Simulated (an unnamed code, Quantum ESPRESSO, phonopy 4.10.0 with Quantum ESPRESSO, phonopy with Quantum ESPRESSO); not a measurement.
**Gd2O3 (P-3m1): zone-centre modes from displaced atoms**

Is this structure of Gd2O3 (P-3m1) stable at the zone centre?

Method: DFT PBEsol, scalar-relativistic, plane waves, PseudoDojo norm-conserving, 4f in core pseudopotentials (first level), in Quantum ESPRESSO 7.5.

## Step 1: The structure

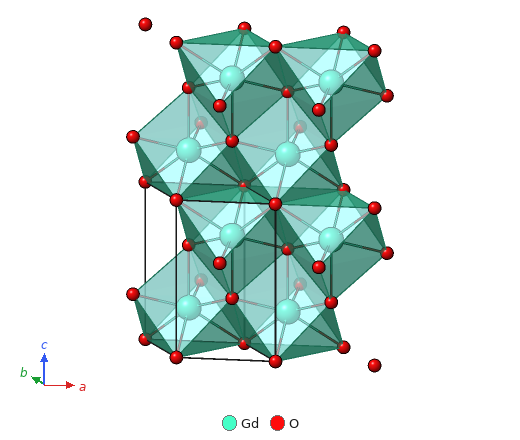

Start, viewed slightly off an axis; gadolinium teal, oxygen red. 2×1×2 cells are drawn. Bonds to atoms that aren't drawn are left out. Some periodic images of atoms are drawn too.

## Step 2: A probe with smearing

A cheap run with smearing and empty bands tells whether the crystal has a gap, which sets the smearing width and the k meshes later on.

This step: DFT PBEsol, scalar-relativistic, plane waves, norm-conserving pseudopotentials, 4f in core (unnamed code).

The input, input.yaml:

```yaml
crystal:
  lattice:
    - [3.72852592, 0.0, 0.0]
    - [-1.86426296, 3.22899816, 0.0]
    - [0.0, 0.0, 5.89412876]
  atoms:
    - { symbol: Gd, position: [0.66666667, 0.33333333, 0.75212325] }
    - { symbol: Gd, position: [0.33333333, 0.66666667, 0.24787675] }
    - { symbol: O, position: [0.0, 0.0, 0.0] }
    - { symbol: O, position: [0.66666667, 0.33333333, 0.35431087] }
    - { symbol: O, position: [0.33333333, 0.66666667, 0.64568913] }
kpoints:
  mp_grid: { grid: [6, 6, 4] }
hamiltonian:
  xc: pbesol
  pseudopotentials:
    kind: nc
    paw: { Gd: "pseudopotentials/pbe/nc/lanthanide_3plus/Gd.nc.paw" }
scf:
  occupations: { method: gaussian, width: 0.1 }
output:
  forces: true
  stress: true
  eigenvalues: true
```

Started as:

```console
$ dft run input.yaml --threads 4 --pin off --max-ram 9216MiB --backend cpu --events-out ev --progress --plain --runs-dir out
```

Numbers of over 12 decimals in the logs are rounded to 6 here.

Log:

```text
Warning: <dir> the record states the generating functional pbe (its physics header spells it `PBE`), which answers neither for hamiltonian.xc's functional nor for the pbesol family's — results may be inconsistent (PPs are generated against a specific XC)
Engine: dft, aarch64-unknown-linux-gnu
Pseudopotentials: kind: nc
Pseudopotential: Gd, nc, valence charge 11, recommended cutoff 707.496042 eV (normal), <dir>
Pseudopotential: O, nc, valence charge 6, recommended cutoff 1142.878222 eV (normal), O.nc.paw (PseudoDojo's, or run here from an input of PseudoDojo's: the run reads no file of this project's for it)
Functional definition: PBEsol
  exchange = pbesol_x
  correlation = pbesol_c
Crystal: 5 atoms, lattice volume = 70.962 Å³
Basis set: ecut = 1142.878222 eV, 6219 PW (Γ), exchange–correlation on 90×90×144 points (8 copies of the dense FFT grid, shifted against one another)
[...]
Σ components = -3616.067955   (vs F -3616.067955, Δ=0.00e0)
--- Forces (eV/Å), atoms counted from 1 ---
  atom   1  Gd     0.00000000    -0.00000000    -0.42403411
  atom   2  Gd     0.00000000     0.00000000     0.42403411
  atom   3  O     -0.00000000     0.00000000     0.00000000
  atom   4  O      0.00000000    -0.00000000    -0.05613051
  atom   5  O      0.00000000     0.00000000     0.05613051
  max |Σ_I F_I| component: 1.85e-16 eV/Å
--- Stress (GPa, compression-positive) ---
       -6.302856      -0.000000       0.000000
       -0.000000      -6.302856      -0.000000
        0.000000      -0.000000      -5.151105
  P = ⅓ Tr σ = -5.9189 GPa (-59.189 kbar)
--- Band table (eV; the first three rows and the last of 24) ---
  k-point 0: bands = [... 16 lower, 7.6369, 9.3671, 9.3671, 9.8226, 14.0950, 14.7289, 14.7289, 15.0781]
  k-point 1: bands = [... 16 lower, 8.0950, 9.3657, 9.3657, 9.3783, 14.7614, 14.9928, 14.9928, 15.2698]
  k-point 2: bands = [... 16 lower, 8.5683, 8.7963, 9.3720, 9.3720, 15.3059, 15.3483, 15.3483, 15.9158]
  k-point 23: bands = [... 16 lower, 8.4640, 9.1176, 9.1176, 9.2850, 14.6250, 15.1498, 16.5063, 16.5063]
[key lines of the parts left out:]
SCF converged after 9 iterations
Free energy (F): -3616.067955 eV
Fermi energy:    11.822764 eV
```

Wall time 3.1 s (4 threads of Arm Neoverse V1, shared host); peak memory 0.59 GiB.

Numbers from this step:

| Quantity | Value |
| --- | --- |
| pressure | -5.919 GPa |
| gap on the k-mesh | 4.002 eV |
| volume per atom | 14.19 Å³ |

A gap of 4.0 eV opens on this mesh, so the crystal is taken as an insulator; the start stands at -5.9 GPa.

## Step 3: Relaxing the cell, Quantum ESPRESSO PBEsol

A level has its own equilibrium cell, which is sought here. Plane waves with 4f in core potentials: the basis doesn't move with the atoms and converges with the cutoff.

This step: DFT PBEsol, scalar-relativistic, plane waves, PseudoDojo norm-conserving, 4f in core pseudopotentials (Quantum ESPRESSO 7.5).

The input, relax.py:

```python
import os
import numpy as np
from ase.io import read, write
from ase.calculators.espresso import Espresso, EspressoProfile
from ase.constraints import FixSymmetry
from ase.optimize import BFGS
from ase.filters import FrechetCellFilter

def calculator(label):
    return Espresso(profile=EspressoProfile(command='mpirun -n 4 pw.x -nk 4', pseudo_dir=os.path.abspath('pseudo')), directory=label,
                    pseudopotentials={'Gd': 'Gd.upf', 'O': 'O.upf'}, kpts=(6, 6, 4),
                    input_data=dict(ecutwfc=88.0, ecutrho=352.0, occupations='smearing', smearing='gaussian', degauss=0.002, conv_thr=1e-10,
                                    mixing_beta=0.7, electron_maxstep=200, tprnfor=True, tstress=True, disk_io='none', input_dft='pbesol'))

atoms = read('POSCAR')
atoms.set_constraint(FixSymmetry(atoms, symprec=1e-3))
atoms.calc = calculator('relax')
opt = BFGS(FrechetCellFilter(atoms), trajectory='relax.traj')
if not opt.run(fmax=0.002, steps=80):
    raise RuntimeError('relaxation not converged')
print('cell', atoms.cell.cellpar().round(4), 'volume per atom', round(atoms.get_volume() / len(atoms), 4))
```

The input, POSCAR:

```
Gd O 
 1.0000000000000000
     3.7285259200000000    0.0000000000000000    0.0000000000000000
    -1.8642629600000000    3.2289981600000002    0.0000000000000000
     0.0000000000000000    0.0000000000000000    5.8941287600000001
 Gd  O  
   2   3
Direct
  0.6666666700000000  0.3333333300000000  0.7521232500000000
  0.3333333300000000  0.6666666700000000  0.2478767500000000
  0.0000000000000000  0.0000000000000000  0.0000000000000000
  0.6666666700000000  0.3333333300000000  0.3543108700000001
  0.3333333300000000  0.6666666700000000  0.6456891299999999
```

Started as:

```console
$ python relax.py
```

Log:

```text
[banners, grids, parts of the stress and lines that vanish by symmetry left out]
[clock times left out]
Step          Energy          fmax
BFGS:    0    -3616.207055        0.590596
BFGS:    1    -3616.223721        0.503771
BFGS:    2    -3616.254059        0.319133
BFGS:    3    -3616.257916        0.282662
[...]
BFGS:   12    -3616.265738        0.005020
BFGS:   13    -3616.265741        0.001430
cell [  3.6814   3.6814   5.81    90.      90.     120.    ] volume per atom 13.638
```

Relaxation path:

```csv
step,energy less that of the first step (eV),largest force (eV/Å),volume (Å³)
1,0.0000,0.4337,70.96
2,-0.0167,0.2633,70.63
3,-0.0470,0.3214,69.23
4,-0.0509,0.2850,69.00
5,-0.0584,0.0271,68.24
6,-0.0584,0.0236,68.26
7,-0.0585,0.0079,68.28
8,-0.0586,0.0078,68.26
9,-0.0586,0.0114,68.23
10,-0.0586,0.0139,68.20
11,-0.0586,0.0135,68.17
12,-0.0587,0.0087,68.16
13,-0.0587,0.0028,68.17
14,-0.0587,0.0015,68.19
```

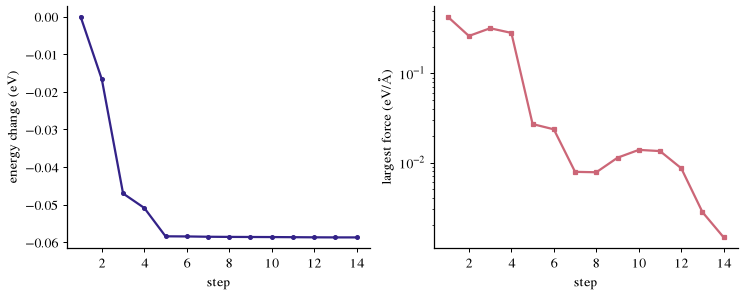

Energy and largest force along the relaxation.

```csv
"conventional cell, symmetrised",before,after,change
a (Å),3.729,3.681,-1.3 %
b (Å),3.729,3.681,-1.3 %
c (Å),5.894,5.810,-1.4 %
volume (Å³/atom),14.19,13.64,-3.9 %
```

Final coordinates:

```
Gd O
1.0
     3.68136    0.00000    0.00000
    -1.84068    3.18816    0.00000
     0.00000    0.00000    5.80996
Gd O
2 3
Direct
  0.66667 0.33333 0.75089
  0.33333 0.66667 0.24911
  0.00000 0.00000 0.00000
  0.66667 0.33333 0.35477
  0.33333 0.66667 0.64523
```

Worked out from the results:

```yaml
volume_per_atom: 13.64 Å³
```

The cutoff is raised for this step, since the stress converges more slowly than the forces and a low one would shrink the cell.

## Step 4: Forces on displaced atoms, Quantum ESPRESSO PBEsol (own cell)

At the zone centre all cells move alike, so single atoms of the unit cell are moved, by 0.01 Å along the few directions that symmetry leaves unlike.

The input, forces.py:

```python
import os
import numpy as np
from ase.io import read, write
from ase.calculators.espresso import Espresso, EspressoProfile
from glob import glob

def calculator(label):
    return Espresso(profile=EspressoProfile(command='mpirun -n 4 pw.x -nk 4', pseudo_dir=os.path.abspath('pseudo')), directory=label,
                    pseudopotentials={'Gd': 'Gd.upf', 'O': 'O.upf'}, kpts=(6, 6, 4),
                    input_data=dict(ecutwfc=72.0, ecutrho=288.0, occupations='smearing', smearing='gaussian', degauss=0.002, conv_thr=1e-10,
                                    mixing_beta=0.7, electron_maxstep=200, tprnfor=True, tstress=False, disk_io='none', input_dft='pbesol'))

forces = []
for name in sorted(glob('POSCAR-*')):
    atoms = read(name, format='vasp')
    atoms.calc = calculator(name.replace('POSCAR', 'disp'))
    forces.append(atoms.get_forces())
    print(name, 'energy', round(atoms.get_potential_energy(), 6), 'eV  largest force', round(float(abs(forces[-1]).max()), 5), 'eV/A', flush=True)
np.save('forces.npy', np.array(forces))
```

The input, POSCAR:

```
Gd O 
 1.0000000000000000
     3.6813645629383056    0.0000000000000000    0.0000000000000000
    -1.8406822814691530    3.1881552320963698    0.0000000000000000
     0.0000000000000000    0.0000000000000000    5.8099594000000012
 Gd  O  
   2   3
Direct
  0.6666666666666666  0.3333333333333334  0.7508906000000000
  0.3333333333333334  0.6666666666666667  0.2491094000000000
  0.0000000000000000  0.0000000000000000  0.0000000000000000
  0.6666666666666666  0.3333333333333334  0.3547657000000001
  0.3333333333333334  0.6666666666666667  0.6452343000000000
```

The input, displace.py:

```python
import phonopy
from phonopy.interface.calculator import read_crystal_structure, write_supercells_with_displacements

cell, info = read_crystal_structure('POSCAR', interface_mode='vasp')
ph = phonopy.Phonopy(cell, supercell_matrix=[1, 1, 1], primitive_matrix='P')
ph.generate_displacements(distance=0.01)
write_supercells_with_displacements('vasp', ph.supercell, ph.supercells_with_displacements)
ph.save('phonopy_disp.yaml')
print(len(ph.supercells_with_displacements), 'displaced supercells of', len(ph.supercell), 'atoms')
```

Started as:

```console
$ python displace.py
$ python forces.py
```

Log:

```text
POSCAR-001 energy -3616.237315 eV  largest force 0.12027 eV/A
POSCAR-002 energy -3616.237275 eV  largest force 0.12637 eV/A
POSCAR-003 energy -3616.237635 eV  largest force 0.06303 eV/A
POSCAR-004 energy -3616.237403 eV  largest force 0.08891 eV/A
POSCAR-005 energy -3616.237392 eV  largest force 0.08876 eV/A
```

The largest force components lie between 0.063 and 0.13 eV/Å.

## Step 5: From forces to phonons, Quantum ESPRESSO PBEsol (own cell)

Forces over shifts give the constants, symmetry fills in the rest, and the drift of the forces is removed so that the acoustic modes vanish at Γ.

The input, phonons.py:

```python
import numpy as np
import phonopy

ph = phonopy.load('phonopy_disp.yaml', produce_fc=False, is_nac=False)
f = np.load('forces.npy')
ph.forces = f - f.mean(axis=1, keepdims=True)
ph.produce_force_constants()
ph.symmetrize_force_constants()
ph.run_qpoints([[0, 0, 0]])
print('THz', np.round(ph.qpoints.frequencies[0], 3))
ph.set_irreps([0, 0, 0], degeneracy_tolerance=0.05)
ph.show_irreps()
```

Started as:

```console
$ python phonons.py
```

Log:

```text
THz [-0.    -0.    -0.     3.178  3.178  5.86   6.213  6.213  7.06  13.416
 13.416 13.812 14.341 14.772 14.772]

-------------------------------
  Irreducible representations
-------------------------------
q-point: [0. 0. 0.]
Point group: -3m
Point group at q-point: -3m

Original rotation matrices:

     1         2         3         4         5         6
 --------  --------  --------  --------  --------  --------
  1  0  0  -1  0  0   0 -1  0   0  1  0  -1  1  0   1 -1  0
  0  1  0   0 -1  0   1 -1  0  -1  1  0  -1  0  0   1  0  0
  0  0  1   0  0 -1   0  0  1   0  0 -1   0  0  1   0  0 -1

     7         8         9        10        11        12
 --------  --------  --------  --------  --------  --------
  0  1  0   0 -1  0   1 -1  0  -1  1  0  -1  0  0   1  0  0
  1  0  0  -1  0  0   0 -1  0   0  1  0  -1  1  0   1 -1  0
  0  0 -1   0  0  1   0  0 -1   0  0  1   0  0 -1   0  0  1

Transformation matrix:

 1.000  0.000  0.000
 0.000  1.000  0.000
 0.000  0.000  1.000

Rotation matrices after transformation matrix:

     E         i        C3        S6        C3        S6
 --------  --------  --------  --------  --------  --------
  1  0  0  -1  0  0   0 -1  0   0  1  0  -1  1  0   1 -1  0
  0  1  0   0 -1  0   1 -1  0  -1  1  0  -1  0  0   1  0  0
  0  0  1   0  0 -1   0  0  1   0  0 -1   0  0  1   0  0 -1

    C2'       sgd       C2'       sgd       C2'       sgd
 --------  --------  --------  --------  --------  --------
  0  1  0   0 -1  0   1 -1  0  -1  1  0  -1  0  0   1  0  0
  1  0  0  -1  0  0   0 -1  0   0  1  0  -1  1  0   1 -1  0
  0  0 -1   0  0  1   0  0 -1   0  0  1   0  0 -1   0  0  1

Character table:

  1 (  -0.000): Not found. Try adjusting tolerance value in IRREPS.
    ( 3,   0.0) ( 3, 180.0) ( 0,   0.0) ( 0,   0.0) ( 0,   0.0) ( 0,   0.0)
    ( 1, 180.0) ( 1,   0.0) ( 1, 180.0) ( 1,   0.0) ( 1, 180.0) ( 1,   0.0)

  4 (   3.178): Eg
    ( 2,   0.0) ( 2,   0.0) ( 1, 180.0) ( 1, 180.0) ( 1, 180.0) ( 1, 180.0)
    ( 0,   0.0) ( 0,   0.0) ( 0,   0.0) ( 0,   0.0) ( 0,   0.0) ( 0,   0.0)

  6 (   5.860): A1g
    ( 1,   0.0) ( 1,   0.0) ( 1,   0.0) ( 1,   0.0) ( 1,   0.0) ( 1,   0.0)
    ( 1,   0.0) ( 1,   0.0) ( 1,   0.0) ( 1,   0.0) ( 1,   0.0) ( 1,   0.0)

  7 (   6.213): Eu
    ( 2,   0.0) ( 2, 180.0) ( 1, 180.0) ( 1,   0.0) ( 1, 180.0) ( 1,   0.0)
    ( 0,   0.0) ( 0,   0.0) ( 0,   0.0) ( 0,   0.0) ( 0,   0.0) ( 0,   0.0)

  9 (   7.060): A2u
    ( 1,   0.0) ( 1, 180.0) ( 1,   0.0) ( 1, 180.0) ( 1,   0.0) ( 1, 180.0)
    ( 1, 180.0) ( 1,   0.0) ( 1, 180.0) ( 1,   0.0) ( 1, 180.0) ( 1,   0.0)

 10 (  13.416): Eu
    ( 2,   0.0) ( 2, 180.0) ( 1, 180.0) ( 1,   0.0) ( 1, 180.0) ( 1,   0.0)
    ( 0,   0.0) ( 0,   0.0) ( 0,   0.0) ( 0,   0.0) ( 0,   0.0) ( 0,   0.0)

 12 (  13.812): A1g
    ( 1,   0.0) ( 1,   0.0) ( 1,   0.0) ( 1,   0.0) ( 1,   0.0) ( 1,   0.0)
    ( 1,   0.0) ( 1,   0.0) ( 1,   0.0) ( 1,   0.0) ( 1,   0.0) ( 1,   0.0)

 13 (  14.341): A2u
    ( 1,   0.0) ( 1, 180.0) ( 1,   0.0) ( 1, 180.0) ( 1,   0.0) ( 1, 180.0)
    ( 1, 180.0) ( 1,   0.0) ( 1, 180.0) ( 1,   0.0) ( 1, 180.0) ( 1,   0.0)

 14 (  14.772): Eg
    ( 2,   0.0) ( 2,   0.0) ( 1, 180.0) ( 1, 180.0) ( 1, 180.0) ( 1, 180.0)
    ( 0,   0.0) ( 0,   0.0) ( 0,   0.0) ( 0,   0.0) ( 0,   0.0) ( 0,   0.0)
```

Worked out from the results:

```yaml
highest_optical_zone_centre_mode_no_lo_to_term: 492.8 cm⁻¹
lowest_optical_zone_centre_mode: 106 cm⁻¹
```

No LO-TO term; unit eigenvectors of the mass-weighted matrix. Modes at Γ, with each element's share of the kinetic energy:

```csv
mode,frequency (cm⁻¹),Gd %,O %
1,0.0,87,13
2,0.0,87,13
3,0.0,87,13
4,106.0,97,3
5,106.0,97,3
6,195.5,98,2
7,207.2,8,92
8,207.2,8,92
9,235.5,12,88
10,447.5,5,95
11,447.5,5,95
12,460.7,2,98
13,478.4,1,99
14,492.8,3,97
15,492.8,3,97
```

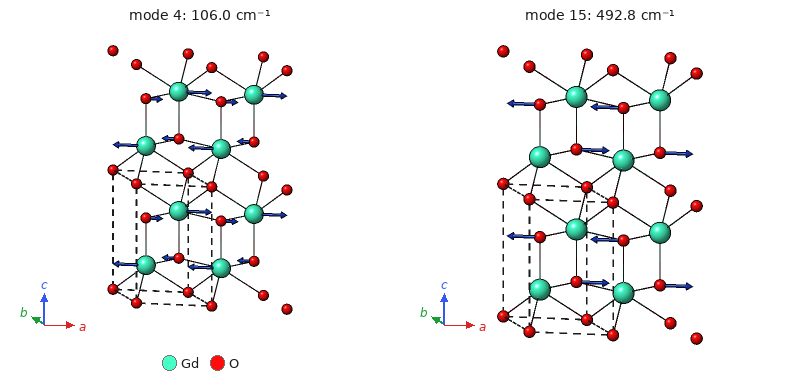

Displacement patterns of modes 4 and 15 at Γ; arrows are exaggerated. Bonds to atoms that aren't drawn are left out. 2×1×2 cells are drawn. Some periodic images of atoms are drawn too.

The lowest optical mode at Γ lies at 106 cm⁻¹.

## Step 6: Results

```
space group after relaxation                                   : P-3m1
highest optical zone-centre mode (no LO-TO term) (first level) : 492.8 cm⁻¹
```

In words: With Quantum ESPRESSO PBEsol the optical modes of Gd2O3 at the zone centre run from 106 to 493 cm⁻¹, so it is stable at Γ. Without the LO-TO term the highest polar mode is the transverse one. No LO-TO term was added to the displaced-cell results, so polar modes near Γ lack their splitting. These are harmonic frequencies at zero temperature: anharmonic shifts and linewidths and thermal expansion are left out. Spin-orbit coupling is left out, which can matter for the heavy elements here. The 4f electrons are frozen in the core as for a trivalent ion, in files made for PBE, so their moments and any magnetic order are left out. The structure comes from a database and need not be the phase that is stable at ambient conditions.

[Host names and launcher messages were left out of these logs when they were recorded.]

[Logs are printed without paths, hosts, clocks, repeated set-up lines and the standing remarks that a program may print on its own settings, such as how far it seeks lower states.]

[Hosts, paths, dates, database ids (printed as entryN), source tags and the programs' standing remarks are cut or masked in the printed files.]
